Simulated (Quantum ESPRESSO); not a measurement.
# LiH (Fm-3m): zone-centre phonons

Aim: the zone-centre modes of LiH (Fm-3m).

Main program and level: Quantum ESPRESSO 7.5; DFT LDA, scalar-relativistic, plane waves, PseudoDojo norm-conserving pseudopotentials.

The database entry behind the starting cell differs from later determinations by our own check (the deuteride, about 0.2 % short), so it need not match the best structure at ambient conditions.

## Step 1: Starting point

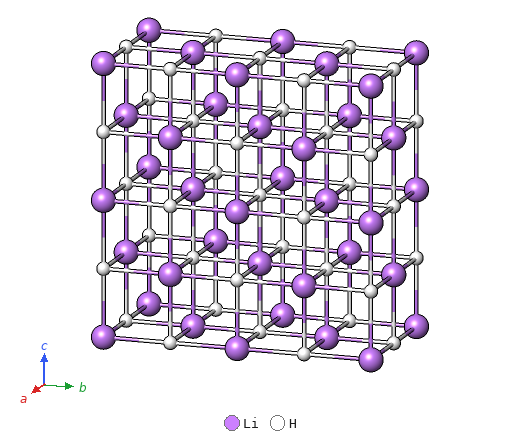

Start, viewed slightly off an axis; lithium purple, hydrogen white. 1×2×2 cells are drawn. This picture shows the conventional cell, with its axes. Some periodic images of atoms are drawn too.

## Step 2: A probe with smearing

A cheap run with smearing and empty bands tells whether the crystal has a gap, which decides between fixed occupations and smearing later on.

probe.in

```
&control
   calculation = 'scf'
   prefix = 'x'
   outdir = './tmp'
   pseudo_dir = './pseudo'
   tprnfor = .true.
   tstress = .true.
   verbosity = 'high'
/
&system
   ibrav = 0
   nat = 2
   ntyp = 2
   ecutwfc = 74.0
   occupations = 'smearing'
   smearing = 'gaussian'
   degauss = 0.01
/
&electrons
   conv_thr = 1.0d-07
   mixing_beta = 0.7
   electron_maxstep = 100
/
ATOMIC_SPECIES
 Li      6.9400  Li.upf
 H       1.0080  H.upf
CELL_PARAMETERS angstrom
     0.000000000    2.036750000    2.036750000
     2.036750000    0.000000000    2.036750000
     2.036750000    2.036750000    0.000000000
ATOMIC_POSITIONS crystal
 Li     0.000000000   0.000000000   0.000000000
 H      0.500000000   0.500000000   0.500000000
K_POINTS automatic
 8 8 8 0 0 0
```

On the command line:

```sh
$ OMP_NUM_THREADS=1 mpirun -n 4 pw.x -nk 4 -in probe.in > probe.out
```

The log of the run:

```text
[banners, grids, parts of the stress and lines that vanish by symmetry left out]
Program PWSCF v.7.5
     Message from routine setup:
     using ibrav=0 with symmetry is DISCOURAGED, use correct ibrav instead
[...]
kinetic-energy cutoff     =      74.0000  Ry
     charge density cutoff     =     296.0000  Ry
     scf convergence threshold =      1.0E-07
[...]
Exchange-correlation= SLA  PW   NOGX NOGC
                           (   1   4   0   0   0   0   0)
[...]
48 Sym. Ops., with inversion, found
[...]
(     0          1          0      )
                  (     0          0          1      )
[...]
( -0.0000000  1.0000000  0.0000000 )
                  ( -0.0000000  0.0000000  1.0000000 )
[...]
(     1          0         -1      )
                  (     0          0         -1      )
[...]
(  0.0000000 -1.0000000 -0.0000000 )
[...]
(    -1          1          0      )
                  (     0          1         -1      )
[...]
( -1.0000000  0.0000000 -0.0000000 )
                  ( -0.0000000  1.0000000 -0.0000000 )
[...]
number of k points=    29  Gaussian smearing, width (Ry)=  0.0100
[...]
End of self-consistent calculation
[...]
the Fermi energy is     1.4755 ev
!    total energy              =     -15.44805757 Ry
[...]
convergence has been achieved in   4 iterations
[...]
atom    1 type  1   force =     0.00000000    0.00000000    0.00000000
     atom    2 type  2   force =     0.00000000    0.00000000    0.00000000
[...]
Total force =     0.000000     Total SCF correction =     0.000000
[...]
total   stress  (Ry/bohr**3)                   (kbar)     P=      -41.00
[...]
XML data file, charge density, pseudopotentials, collected wavefunctions

   JOB DONE.
```

The job ended after 2.6 s (4 MPI ranks of Intel Xeon at 2.50GHz (Skylake/Cascade Lake), shared host; 8.7 s of CPU time).

Numbers from this step:

| Property | Result |
| --- | --- |
| volume per atom | 8.449 Å³ |
| pressure | -4.1 GPa |
| gap on the k-mesh | 2.660 eV |

A gap of 2.7 eV opens on this mesh, so the crystal is taken as an insulator; the start stands at -4.1 GPa.

## Step 3: Relaxation

The relaxation runs at a cutoff a fifth above that of the response, since stress converges more slowly with the basis than frequencies do. Forces and stress are brought to rest with tight thresholds.

relax.in

```
&control
   calculation = 'vc-relax'
   prefix = 'x'
   outdir = './tmp'
   pseudo_dir = './pseudo'
   tprnfor = .true.
   tstress = .true.
   forc_conv_thr = 2.0d-05
   etot_conv_thr = 1.0d-07
   nstep = 40
/
&system
   ibrav = 0
   nat = 2
   ntyp = 2
   ecutwfc = 89
   occupations = 'fixed'
   nbnd = 4
/
&electrons
   conv_thr = 1.0d-11
   mixing_beta = 0.7
   electron_maxstep = 100
/
&ions
/
&cell
   press_conv_thr = 0.2
/
ATOMIC_SPECIES
 Li      6.9400  Li.upf
 H       1.0080  H.upf
CELL_PARAMETERS angstrom
     0.000000000    2.036750000    2.036750000
     2.036750000    0.000000000    2.036750000
     2.036750000    2.036750000    0.000000000
ATOMIC_POSITIONS crystal
 Li     0.000000000   0.000000000   0.000000000
 H      0.500000000   0.500000000   0.500000000
K_POINTS automatic
 8 8 8 0 0 0
```

On the command line:

```sh
$ OMP_NUM_THREADS=1 mpirun -n 4 pw.x -nk 4 -in relax.in > relax.out
```

The log of the run:

```text
[banners, grids, parts of the stress and lines that vanish by symmetry left out]
[banner, memory and clock lines left out]
Program PWSCF v.7.5

[...]
kinetic-energy cutoff     =      89.0000  Ry
     charge density cutoff     =     356.0000  Ry
     scf convergence threshold =      1.0E-11
[...]
energy convergence thresh.=      1.0E-07
     force convergence thresh. =      2.0E-05
     press convergence thresh. =      2.0E-01
     Exchange-correlation= SLA  PW   NOGX NOGC
                           (   1   4   0   0   0   0   0)
[...]
48 Sym. Ops., with inversion, found
[...]
number of k points=    29
[...]
End of self-consistent calculation
[...]
highest occupied, lowest unoccupied level (ev):     0.3802    3.0396
!    total energy              =     -15.44807593 Ry
[...]
convergence has been achieved in   6 iterations
[...]
atom    1 type  1   force =     0.00000000    0.00000000   -0.00000000
     atom    2 type  2   force =    -0.00000000   -0.00000000    0.00000000
     Total force =     0.000000     Total SCF correction =     0.000000
[...]
total   stress  (Ry/bohr**3)                   (kbar)     P=      -40.70
[...]
number of bfgs steps    =   0
[...]
CELL_PARAMETERS (angstrom)
[...]
ATOMIC_POSITIONS (crystal)
Li              -0.0000000000       -0.0000000000        0.0000000000
H                0.5000000000        0.5000000000        0.5000000000
[...]
New effective cutoffs (rho, wfc):  359.39   90.23
[...]
End of self-consistent calculation
[...]
highest occupied, lowest unoccupied level (ev):     0.4858    3.1277
!    total energy              =     -15.44868168 Ry
[...]
convergence has been achieved in   4 iterations
[...]
atom    1 type  1   force =    -0.00000000    0.00000000   -0.00000000
     atom    2 type  2   force =     0.00000000   -0.00000000   -0.00000000
     Total force =     0.000000     Total SCF correction =     0.000000
[...]
total   stress  (Ry/bohr**3)                   (kbar)     P=      -35.03
[...]
number of bfgs steps    =   1
[...]
WARNING: bfgs curvature condition failed, Theta= 0.943
[...]
CELL_PARAMETERS (angstrom)
[...]
ATOMIC_POSITIONS (crystal)
Li              -0.0000000000       -0.0000000000        0.0000000000
H                0.5000000000        0.5000000000        0.5000000000
[...]
New effective cutoffs (rho, wfc):  367.02   92.14
[...]
End of self-consistent calculation
[...]
highest occupied, lowest unoccupied level (ev):     0.6501    3.2640
!    total energy              =     -15.44939804 Ry
[...]
convergence has been achieved in   5 iterations
[...]
atom    1 type  1   force =    -0.00000000   -0.00000000    0.00000000
     atom    2 type  2   force =     0.00000000    0.00000000   -0.00000000
     Total force =     0.000000     Total SCF correction =     0.000000
[...]
total   stress  (Ry/bohr**3)                   (kbar)     P=      -25.57
[...]
number of bfgs steps    =   2
[...]
CELL_PARAMETERS (angstrom)
[...]
ATOMIC_POSITIONS (crystal)
[...]
New effective cutoffs (rho, wfc):  378.93   95.13
[...]
End of self-consistent calculation
[...]
Total force =     0.000000     Total SCF correction =     0.000000
[...]
total   stress  (Ry/bohr**3)                   (kbar)     P=       -8.99
[...]
number of bfgs steps    =   3
[...]
CELL_PARAMETERS (angstrom)
[...]
ATOMIC_POSITIONS (crystal)
[...]
New effective cutoffs (rho, wfc):  385.31   96.73
[...]
End of self-consistent calculation
[...]
highest occupied, lowest unoccupied level (ev):     1.0518    3.5936
!    total energy              =     -15.45007523 Ry
[...]
convergence has been achieved in   5 iterations
[...]
atom    1 type  1   force =     0.00000000    0.00000000    0.00000000
     atom    2 type  2   force =     0.00000000    0.00000000    0.00000000
     Total force =     0.000000     Total SCF correction =     0.000000
[...]
total   stress  (Ry/bohr**3)                   (kbar)     P=        0.83
[...]
number of bfgs steps    =   4
[...]
CELL_PARAMETERS (angstrom)
[...]
ATOMIC_POSITIONS (crystal)
[...]
New effective cutoffs (rho, wfc):  384.77   96.60
[...]
End of self-consistent calculation
[...]
highest occupied, lowest unoccupied level (ev):     1.0398    3.5838
!    total energy              =     -15.45007581 Ry
[...]
convergence has been achieved in   4 iterations
[...]
atom    1 type  1   force =    -0.00000000   -0.00000000    0.00000000
     atom    2 type  2   force =    -0.00000000   -0.00000000    0.00000000
     Total force =     0.000000     Total SCF correction =     0.000000
[...]
total   stress  (Ry/bohr**3)                   (kbar)     P=       -0.02
[...]
number of bfgs steps    =   5
[...]
small trust_radius: resetting bfgs history
[...]
CELL_PARAMETERS (angstrom)
[...]
ATOMIC_POSITIONS (crystal)
[...]
New effective cutoffs (rho, wfc):  384.77   96.60
[...]
End of self-consistent calculation
[...]
highest occupied, lowest unoccupied level (ev):     1.0399    3.5839
!    total energy              =     -15.45007581 Ry
[...]
convergence has been achieved in   2 iterations
[...]
atom    1 type  1   force =     0.00000000    0.00000000    0.00000000
     atom    2 type  2   force =    -0.00000000    0.00000000    0.00000000
     Total force =     0.000000     Total SCF correction =     0.000000
[...]
total   stress  (Ry/bohr**3)                   (kbar)     P=       -0.02
[...]
bfgs converged in   7 scf cycles and   6 bfgs steps
[...]
End of BFGS Geometry Optimization
     Final enthalpy           =     -15.4500758138 Ry
     File ./tmp/x.bfgs deleted, as requested
[...]
CELL_PARAMETERS (angstrom)
[...]
ATOMIC_POSITIONS (crystal)
Li              -0.0000000000       -0.0000000000       -0.0000000000
H                0.5000000000        0.5000000000        0.5000000000
[...]
Final scf calculation at the relaxed structure.
[...]
kinetic-energy cutoff     =      89.0000  Ry
     charge density cutoff     =     356.0000  Ry
     scf convergence threshold =      1.0E-13
[...]
press convergence thresh. =      2.0E-01
     Exchange-correlation= SLA  PW   NOGX NOGC
                           (   1   4   0   0   0   0   0)
[...]
48 Sym. Ops., with inversion, found
[...]
number of k points=    29
[...]
End of self-consistent calculation
[...]
highest occupied, lowest unoccupied level (ev):     1.0399    3.5839
!    total energy              =     -15.45007246 Ry
[...]
convergence has been achieved in   8 iterations
[...]
atom    1 type  1   force =     0.00000000    0.00000000    0.00000000
     atom    2 type  2   force =     0.00000000    0.00000000    0.00000000
     Total force =     0.000000     Total SCF correction =     0.000000
[...]
total   stress  (Ry/bohr**3)                   (kbar)     P=       -0.02
[...]
XML data file, charge density, pseudopotentials, collected wavefunctions
```

Run time: 15 s. Hardware: 4 MPI ranks; 52 s of CPU time.

The steps of the relaxation:

```csv
step,energy less that of the first step (eV),largest force (eV/Å),pressure (GPa),volume (Å³)
1,0.0000,0.0000,-4.07,16.90
2,-0.0082,0.0000,-3.50,16.55
3,-0.0180,0.0000,-2.56,16.04
4,-0.0262,0.0000,-0.90,15.29
5,-0.0272,0.0000,0.08,14.91
6,-0.0272,0.0000,0.00,14.94
7,-0.0272,0.0000,0.00,14.94
8,-0.0272,0.0000,0.00,14.94
```

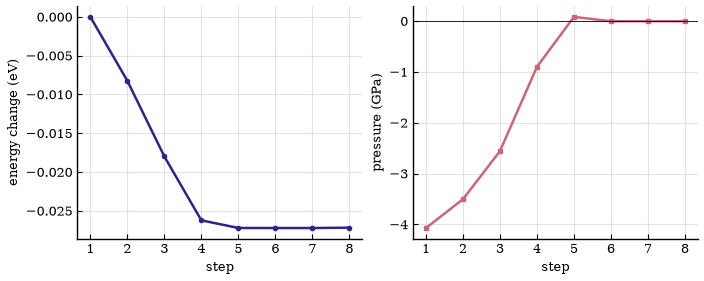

Energy and pressure along the relaxation.

```csv
"conventional cell, symmetrised",before,after,change
a (Å),4.074,3.910,-4.0 %
b (Å),4.074,3.910,-4.0 %
c (Å),4.074,3.910,-4.0 %
volume (Å³/atom),8.45,7.47,-11.6 %
```

Final coordinates:

```xyz
2
Lattice="0.0000 1.9548 1.9548 1.9548 0.0000 1.9548 1.9548 1.9548 0.0000" Properties=species:S:1:pos:R:3 pbc="T T T"
Li    0.0000    0.0000    0.0000
H     1.9548    1.9548    1.9548
```

The last row of the table of steps is pw.x's closing run on a basis chosen anew for the final cell, so its energy can jump.

Read from the output:

```yaml
volume_per_atom: 7.470 Å³
pressure: -0.002 GPa
gap_on_the_k_mesh: 2.544 eV
```

The volume changes by -11.6 % from the cell with which this run began.

## Step 4: Self-consistent run for the response

The response is built on this ground state, so it is converged far tighter than an energy would need. With a gap, occupations are fixed, which also allows the response to an electric field.

scf.in

```
&control
   calculation = 'scf'
   prefix = 'x'
   outdir = './tmp'
   pseudo_dir = './pseudo'
   tprnfor = .true.
   tstress = .true.
/
&system
   ibrav = 0
   nat = 2
   ntyp = 2
   ecutwfc = 74.0
   occupations = 'fixed'
   nbnd = 4
/
&electrons
   conv_thr = 1.0d-12
   mixing_beta = 0.7
   electron_maxstep = 100
/
ATOMIC_SPECIES
 Li      6.9400  Li.upf
 H       1.0080  H.upf
CELL_PARAMETERS angstrom
     0.000000000    1.954808807    1.954808807
     1.954808807    0.000000000    1.954808807
     1.954808807    1.954808807    0.000000000
ATOMIC_POSITIONS crystal
 Li     0.000000000   0.000000000   0.000000000
 H      0.500000000   0.500000000   0.500000000
K_POINTS automatic
 8 8 8 0 0 0
```

On the command line:

```sh
$ OMP_NUM_THREADS=1 mpirun -n 4 pw.x -nk 4 -in scf.in > scf.out
```

The log of the run:

```text
[banners, grids, parts of the stress and lines that vanish by symmetry left out]
[banner, memory and clock lines left out]
Program PWSCF v.7.5

[...]
kinetic-energy cutoff     =      74.0000  Ry
     charge density cutoff     =     296.0000  Ry
     scf convergence threshold =      1.0E-12
[...]
Exchange-correlation= SLA  PW   NOGX NOGC
                           (   1   4   0   0   0   0   0)
[...]
48 Sym. Ops., with inversion, found
[...]
number of k points=    29
[...]
End of self-consistent calculation
[...]
highest occupied, lowest unoccupied level (ev):     1.0399    3.5839
!    total energy              =     -15.45005461 Ry
[...]
convergence has been achieved in   8 iterations
[...]
atom    1 type  1   force =    -0.00000000    0.00000000   -0.00000000
     atom    2 type  2   force =     0.00000000   -0.00000000    0.00000000
     Total force =     0.000000     Total SCF correction =     0.000000
[...]
total   stress  (Ry/bohr**3)                   (kbar)     P=       -0.41
[...]
XML data file, charge density, pseudopotentials, collected wavefunctions
```

Elapsed: 4.4 s, on 4 MPI ranks.

Read from the output:

| Item | Value |
| --- | --- |
| pressure | -0.04100 GPa |

The cell stands at -0.041 GPa, close enough for phonons.

(Continued in part 2 of 2.)

[Host names and launcher messages were left out of these logs when they were recorded.]

[Logs are printed without paths, hosts, clocks, repeated set-up lines and the standing remarks that a program may print on its own settings, such as how far it seeks lower states.]

[Hosts, paths, dates, database ids (printed as entryN), source tags and the programs' standing remarks are cut or masked in the printed files.]
